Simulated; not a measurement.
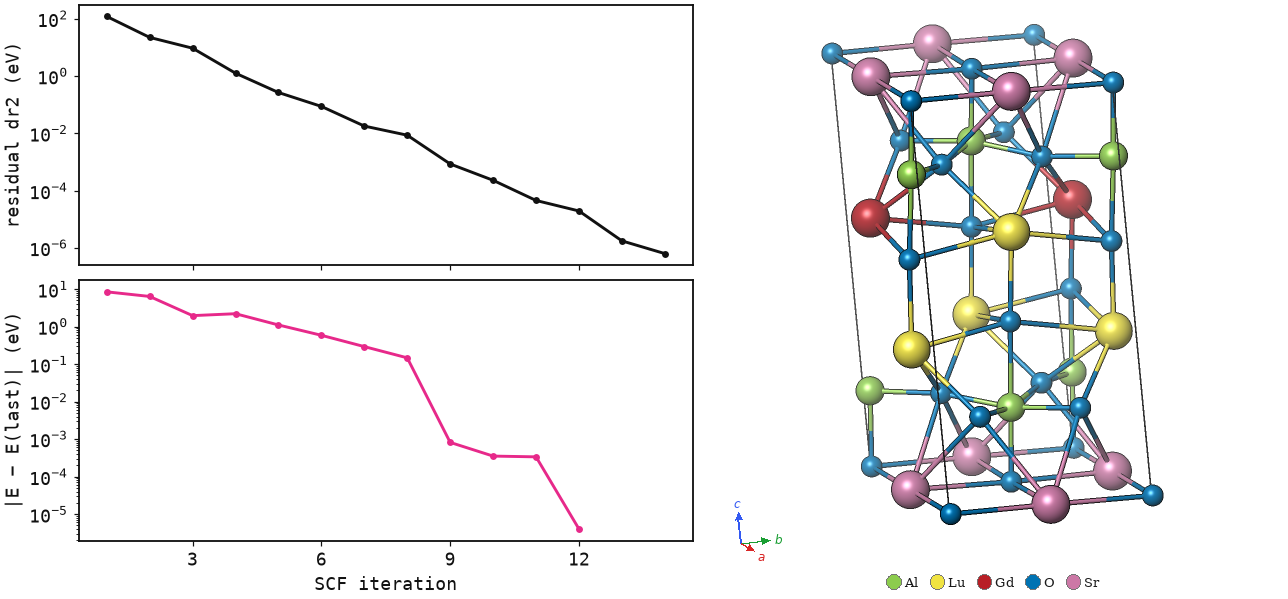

Beside the plot: the structure.

The plot shows the SCF iterations of a calculation: density residual dr2, distance of the Harris–Foulkes energy from its last value. Energy differences below 3 × 10⁻⁶ eV aren't drawn. dr2 is the charge part; the magnetisation has a residual of its own.

Program: an electronic-structure code.

```
crystal:
  lattice:
    - [-3.7268197485, -3.7268197485, 0.0]
    - [-3.7268197485, 3.7268197485, 0.0]
    - [1.8634098742, 1.8634098742, -9.7280890549]
  atoms:
    - { symbol: Al, position: [0.4090448384, 0.497510557, 0.8124286055] }
    - { symbol: Al, position: [0.90600414, 0.0064776103, 0.8104627233] }
    - { symbol: Al, position: [0.5916959753, 0.5000032228, 0.1884961348] }
    - { symbol: Al, position: [0.0963311341, -0.002071182, 0.1940565958] }
    - { symbol: Lu, position: [0.8189752372, 0.5018300056, 0.6390976175] }
    - { symbol: Gd, position: [0.3232285099, -0.0021484548, 0.6382470422], spin: 7.0 }
    - { symbol: Lu, position: [0.1801483302, 0.5002522593, 0.3658136951] }
    - { symbol: Lu, position: [0.6865921816, 0.0064731646, 0.3615451597] }
    - { symbol: O, position: [0.8590956906, 0.2470180668, 0.2076135467] }
    - { symbol: O, position: [0.3554621474, 0.7478259405, 0.2095764393] }
    - { symbol: O, position: [0.8549410781, 0.7441354531, 0.2065352087] }
    - { symbol: O, position: [0.3575435868, 0.2499369454, 0.2067120441] }
    - { symbol: O, position: [0.1522826762, 0.7553908905, 0.7924065768] }
    - { symbol: O, position: [0.6486395663, 0.2539831927, 0.7936709721] }
    - { symbol: O, position: [0.1440597549, 0.2481817518, 0.7940193057] }
    - { symbol: O, position: [0.6418202894, 0.7525111972, 0.7900877114] }
    - { symbol: O, position: [0.7052150902, 0.4961136902, 0.409611256] }
    - { symbol: O, position: [0.2071719428, -0.0092133623, 0.4094345771] }
    - { symbol: O, position: [0.2929540792, 0.5011497237, 0.5911768924] }
    - { symbol: O, position: [0.7946145632, -0.0027073357, 0.5920909568] }
    - { symbol: O, position: [0.5023750322, 0.4997332746, -0.0021322986] }
    - { symbol: O, position: [0.0022924373, 0.0049224462, -0.000495376] }
    - { symbol: Sr, position: [0.0018104239, 0.5006896764, 0.0007031013] }
    - { symbol: Sr, position: [0.495992282, 0.0036728799, 0.0003399632] }
basis:
  ecutwfc: 420
kpoints:
  mp_grid: { grid: [4, 4, 4] }
hamiltonian:
  xc: pbe
  hubbard: { sites: [{ species: Gd, l: f, u_eff: 5.0 }] }
scf:
  occupations: { method: gaussian, width: 0.02 }
  lower_state_search: "off"
output:
  forces: true
  stress: true
  eigenvalues: true
  populations: true
  hubbard: { sites: [{ species: Gd, l: f }] }
  write_density: true
  write_potential: true
  elf: true
  volumetric_format: npy
magnetization:
  spin_polarized: true
relax:
  adjacent_minimum: "off"
  f_tol: 0.03
  max_steps: 45
  cell: { stress_tol: 0.2 }
```

Launched with:
```bash
dft run input.yaml --threads 8 --pin off --max-ram 14336MiB --backend cpu --events-out ev --progress --plain --runs-dir out
```

Q: Did the calculation converge?

A: It did not finish: the time limit cut it off after 14 iterations. The residual is still falling at the last step (down to 6 × 10⁻⁷). The program keeps the magnetisation out of the quasi-Newton mixer until iteration 7 and then restarts the mixer with it.

The PBE+U cell relaxation behind this (24 atoms in its input) was stopped at its time limit after 56 s of wall time on 8 threads of Arm Neoverse V2, with a peak memory of 3.3 GiB. The host was shared, so the time is rough. The program was a development build.
